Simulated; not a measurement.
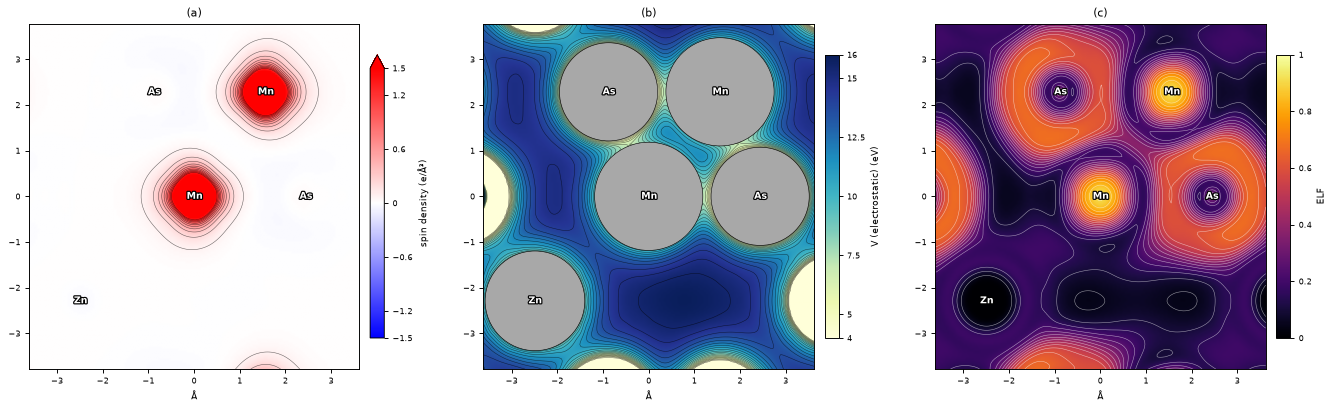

The picture shows: Mn$_{2}$ZnAs$_{2}$. (a) magnetisation density (up minus down); (b) electrostatic potential (local pseudopotential plus Hartree) felt by an electron; (c) electron localisation function on the (110) plane of the conventional cell. Grey discs cover the atomic cores in the potential map.

Space group P-3m1; changed on purpose from its base cell (volume × 1.03, shape and atoms relaxed); the SCF solution may not be the lowest one; the program warned that another magnetic order may lie lower; spin-polarised.

Method: DFT PBE, scalar-relativistic, plane waves, PAW.

In a PAW calculation such maps are meaningful between the atoms, not at the nuclei.

**What do the fields say about this system?**

The plane passes through Mn, Zn and As nuclei.
Mn–As (2.44 Å): the ELF is about 0.40 at the midpoint.
The features right at Mn lie inside the PAW spheres, where the map follows smoothed inner orbitals and isn't to be read closely.
The spin density sits on Mn: +2.7 μB (×2) in one cell of 5 atoms, with smaller moments on other sites: As (up to −0.09 μB): parallel moments (a ferromagnetic arrangement) in this solution. The cell of the calculation (5 atoms) carries 5.6 μB of net spin moment.
Outside the cores the potential energy rises away from the atoms and is highest about 2.4 Å from the nearest atoms; its zero is arbitrary.

Timing: the PBE fixed-volume relaxation behind this (5 atoms in its input) needed 4.2 min of wall time on one thread of Arm Neoverse V1, with a peak memory of 0.84 GiB. Launch command: `dft run input.yaml --threads 1 --pin off --max-ram 2560MiB --backend cpu --events-out ev --progress --plain --runs-dir out`. The host was shared with other jobs. The program was a development build.
